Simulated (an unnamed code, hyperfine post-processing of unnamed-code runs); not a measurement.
# Li2MnBr4: isotropic lines and sites in a paramagnetic 7Li spectrum

Calculated values: DFT, PBEsol+U, plane-wave PAW, default files (PAW set soft_2), collinear spin, scalar-relativistic (unnamed code), contact and point-dipole shifts scaled to 340 K with Θ = 0 K (a pure Curie law); spin-only moments, above the ordering temperature.

```cif
data_structure
_symmetry_space_group_name_H-M 'P 1'
_symmetry_Int_Tables_number 1
_cell_length_a 7.7284
_cell_length_b 6.7369
_cell_length_c 6.7369
_cell_angle_alpha 109.555
_cell_angle_beta 90.000
_cell_angle_gamma 90.000
_cell_volume 330.53
loop_
_atom_site_label
_atom_site_type_symbol
_atom_site_fract_x
_atom_site_fract_y
_atom_site_fract_z
_atom_site_occupancy
Br1 Br 0.00000 0.24358 0.75642 1
Br2 Br 0.50000 0.24358 0.75642 1
Br3 Br 0.00000 0.75642 0.24358 1
Br4 Br 0.50000 0.75642 0.24358 1
Br5 Br 0.25000 0.24095 0.24095 1
Br6 Br 0.75000 0.24095 0.24095 1
Br7 Br 0.25000 0.75905 0.75905 1
Br8 Br 0.75000 0.75905 0.75905 1
Mn9 Mn 0.00000 0.00000 0.00000 1
Mn10 Mn 0.50000 0.00000 0.00000 1
Li11 Li 0.25000 0.00000 0.50000 1
Li12 Li 0.75000 0.00000 0.50000 1
Li13 Li 0.25000 0.50000 0.00000 1
Li14 Li 0.75000 0.50000 0.00000 1
```

7Li MAS at 9.4 T (155.6 MHz), 60 kHz, 340 K; contact and dipolar shift alone, no orbital or quadrupolar part; lines under 1.5 % of the strongest are left out. Lines of the NMR spectrum (strongest = 100):

```tsv
position (ppm)	intensity
-1265.8	5.0
-880.1	19
-494.4	54
-108.6	100
277.1	60
662.8	48
1048.5	49
1434.2	29
1820.0	10
2205.7	2.7
```

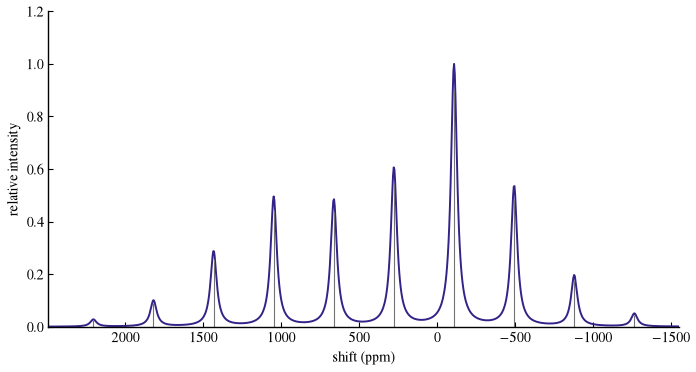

The NMR spectrum, broadened with Lorentzians of width 48 ppm; bars mark the lines.

**Question.** Which lines are isotropic ones rather than spinning sidebands, and which Li atoms give them?

Sidebands are spaced by 386 ppm (the spinning rate over the resonance of 155.6 MHz). An isotropic line need not be the tallest: it is the area-weighted centre of its own family of sidebands, and the one that stays put when the rate is changed. Isotropic shifts: 277 ppm for atom 11 and the 3 atoms equivalent to it (4 Mn through links of 91° (8)), reduced anisotropy 1535 ppm.

The run (unnamed code, SCF and fields at the nuclei, PBEsol+U, spin-polarised, Li2MnBr4, 14 atoms, k-mesh 3×4×4, cutoff 420 eV) took 42 s on 4 threads of Arm Neoverse N1, shared host.

[Logs are printed without paths, hosts, clocks, repeated set-up lines and the standing remarks that a program may print on its own settings, such as how far it seeks lower states.]

[Hosts, paths, dates, database ids (printed as entryN), source tags and the programs' standing remarks are cut or masked in the printed files.]
